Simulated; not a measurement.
Atomic calculation for Rf³⁺

- system: the rutherfordium ion Rf³⁺ in the configuration [Rn] 5f14 7s1 (high spin).
- method: scalar-relativistic Kohn-Sham, MS2 meta-GGA, spin-polarised, spherical densities, finite nucleus (the in-house radial solver)

Input:
```
Z 104
configuration [Rn] 5f14 7s1
relativity scalar-relativistic
functional ms2,regtpss
spin polarised
nucleus finite rms 5.9532 fm
c 137.035999084
```

Energies in input and log are in hartree, lengths in bohr (the nuclear radius in fm).

Output:
```
1s      1   1.0000       -5797.50927378
2s      1   1.0000       -1140.68594687
2p      1   3.0000        -898.67535704
3s      1   1.0000        -299.88630511
3p      1   3.0000        -234.41803486
3d      1   5.0000        -188.19153248
4s      1   1.0000         -82.63734258
4p      1   3.0000         -61.35816627
4d      1   5.0000         -43.69116314
4f      1   7.0000         -26.32947727
5s      1   1.0000         -20.33211654
5p      1   3.0000         -13.46218681
5d      1   5.0000          -7.29918073
5f      1   7.0000          -1.69039768
6s      1   1.0000          -3.87577318
6p      1   3.0000          -2.26280055
7s      1   1.0000          -1.04476100
1s      2   1.0000       -5797.50873610
2s      2   1.0000       -1140.68548238
2p      2   3.0000        -898.67495375
3s      2   1.0000        -299.88607194
3p      2   3.0000        -234.41785062
3d      2   5.0000        -188.19130434
4s      2   1.0000         -82.63751447
4p      2   3.0000         -61.35820984
4d      2   5.0000         -43.69093402
4f      2   7.0000         -26.32903315
5s      2   1.0000         -20.33290716
5p      2   3.0000         -13.46316289
5d      2   5.0000          -7.29919973
5f      2   7.0000          -1.68786490
6s      2   1.0000          -3.87184959
6p      2   3.0000          -2.25246986
7s      2   0.0000          -0.99586856
Etot -38458.84563761348
Ekin 48106.652036924934
Encl -99900.31895489388
Eh 13924.079683119264
Exc -589.2584027637902
err 6.525120136190118e-06
it 12
```

Orbitals:

```tsv
orbital	occupation	energy (eV)	⟨r⟩ (bohr)	outer maximum (bohr)
1s up	1	−157758.3	0.01123	0.00635
1s down	1	−157758.2	0.01123	0.00635
2s up	1	−31039.6	0.04710	0.0394
2s down	1	−31039.6	0.04710	0.0394
2p up	3	−24454.2	0.04576	0.0352
2p down	3	−24454.2	0.04576	0.0352
3s up	1	−8160.3	0.1221	0.113
3s down	1	−8160.3	0.1221	0.113
3p up	3	−6378.8	0.1295	0.119
3p down	3	−6378.8	0.1295	0.119
3d up	5	−5121.0	0.1187	0.0981
3d down	5	−5120.9	0.1187	0.0981
4s down	1	−2248.7	0.2614	0.250
4s up	1	−2248.7	0.2614	0.250
4p down	3	−1669.6	0.2873	0.274
4p up	3	−1669.6	0.2873	0.274
4d up	5	−1188.9	0.2968	0.276
4d down	5	−1188.9	0.2968	0.276
4f up	7	−716.462	0.2851	0.235
4f down	7	−716.449	0.2851	0.235
5s down	1	−553.287	0.5259	0.505
5s up	1	−553.265	0.5259	0.505
5p down	3	−366.351	0.5998	0.570
5p up	3	−366.325	0.5998	0.570
5d down	5	−198.621	0.6878	0.631
5d up	5	−198.621	0.6879	0.632
6s up	1	−105.465	1.141	1.05
6s down	1	−105.358	1.139	1.05
6p up	3	−61.574	1.438	1.28
6p down	3	−61.293	1.431	1.28
5f up	7	−45.998	0.9346	0.742
5f down	7	−45.929	0.9321	0.741
7s up	1	−28.429	2.695	2.47
7s down	0	−27.099	2.672	2.45
```

Slater integrals of the outer shells (hartree):

| integral | value |
| --- | --- |
| F0(7s,7s) | 0.3337 |
| F0(7s,5f) | 0.4206 |
| G3(7s,5f) | 0.0239 |
| F0(7s,6p) | 0.3997 |
| G1(7s,6p) | 0.0498 |
| F0(7s,6s) | 0.4121 |
| G0(7s,6s) | 0.0193 |
| F0(5f,5f) | 0.9724 |
| F2(5f,5f) | 0.4853 |
| F4(5f,5f) | 0.3185 |
| F6(5f,5f) | 0.2346 |
| F0(5f,6p) | 0.7235 |
| F2(5f,6p) | 0.3036 |
| G2(5f,6p) | 0.1779 |

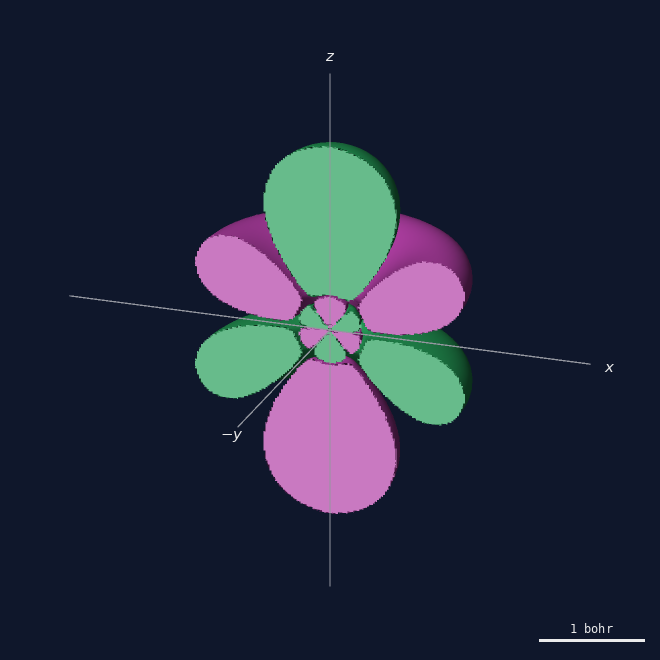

One occupied orbital of down spin is shown. The surface of constant |ψ| that holds about 90 % of the electron is drawn, green where ψ is positive and pink where it is negative, with the half in front of the xz plane cut away and the cut face painted. The radial function comes from the spherical calculation and is multiplied by a real spherical harmonic; the overall sign is chosen so that the largest lobe of P(r) is positive; at the scalar-relativistic level it is the large component. It is 5f(z³) of down spin. It has the nodal plane xy and two cones about z and 1 radial node, at r = 0.344 bohr. The outermost maximum of P² lies at 0.741 bohr, ⟨r⟩ = 0.932 bohr, 90 % of the charge lies within 1.46 bohr, and the eigenvalue is −45.9 eV, with 7 electrons in the shell for this spin.

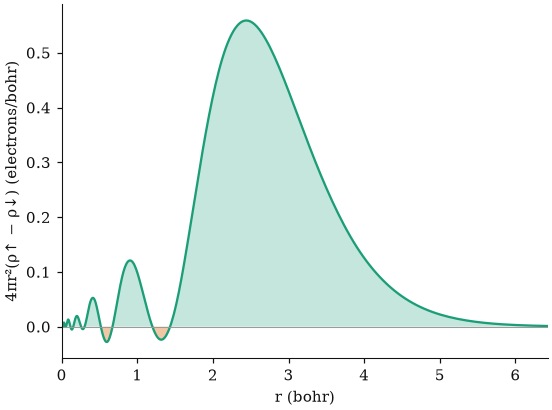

The radial spin density. The curve integrates to 1 unpaired electron, held by 7s (+1). Its largest value, 0.559 electrons/bohr, lies near r = 2.4 bohr. Regions of the opposite sign hold 0.0067 electrons in all, from the polarisation of filled shells.

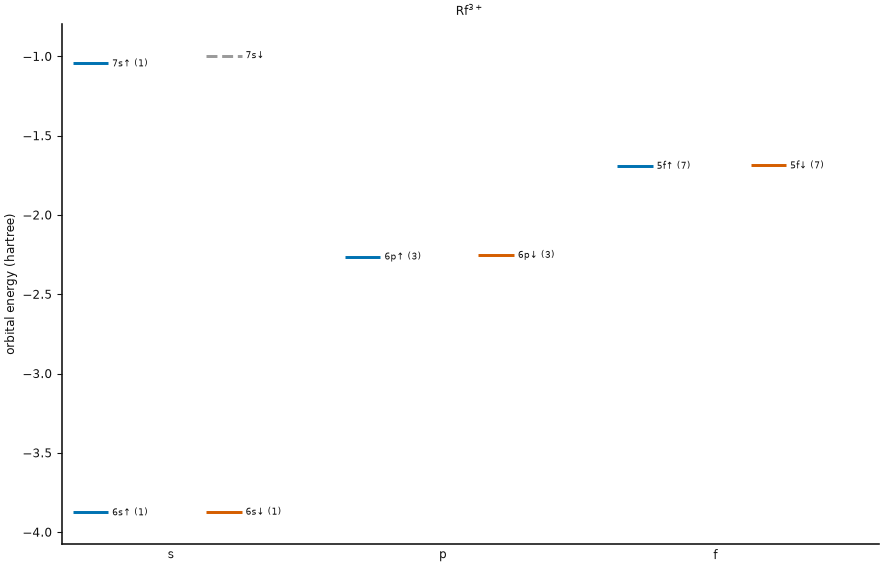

The outer levels are drawn by angular momentum (occupations in brackets, up spins at the left of each column and down spins at the right, empty levels dashed). The highest occupied level is 7s up at −1.04 hartree. The highest 5 occupied levels, from the top down, are 7s up (−1.04 hartree), 5f down (−1.69 hartree), 5f up (−1.69 hartree), 6p down (−2.25 hartree), 6p up (−2.26 hartree). The lowest empty level drawn is 7s down at −0.996 hartree. The largest exchange splitting (down less up) among the shells drawn in both spins is that of 7s, 0.0489 hartree.

Key numbers:

| quantity | value |
| --- | --- |
| outcome | converged |
| total energy | −38458.8456 hartree |
| kinetic energy | 48106.6520 hartree |
| electron–nucleus energy | −99900.3190 hartree |
| Hartree energy | 13924.0797 hartree |
| exchange–correlation energy | −589.258403 hartree |
| radius at density 0.001 e/bohr³ | 3.79 bohr |
| SCF iterations | 12 |
| hardware | 1 CPU thread, shared host |

Timing: the run behind this needed 0.27 s (wall time) on one thread (processor not recorded).
